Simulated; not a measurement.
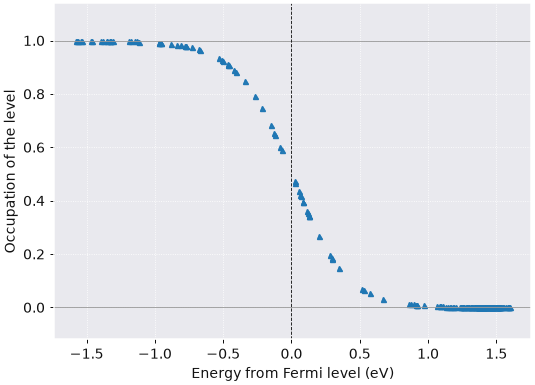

Occupations of the one-electron levels of the k mesh against their energy, from a run on GdZn, space group Pm-3m (No. 221), 4 atoms in the cell, with the program.

### Name the smearing function and its width.

Fermi-Dirac smearing with a width of 0.2 eV. The occupations stay between 0 and 1 and have long exponential tails; the slope at the Fermi level is 1/(4 × width).

### Is that width safe?

It is wide: energies, forces and moments pick up smearing errors, and small gaps get partly filled, so it should be reduced or extrapolated to zero width.

Timing: the run behind this (4 atoms in its input) took 48 s (wall time) on one thread of Arm Neoverse V1. The host was shared, so the time is rough. The program was a development build.
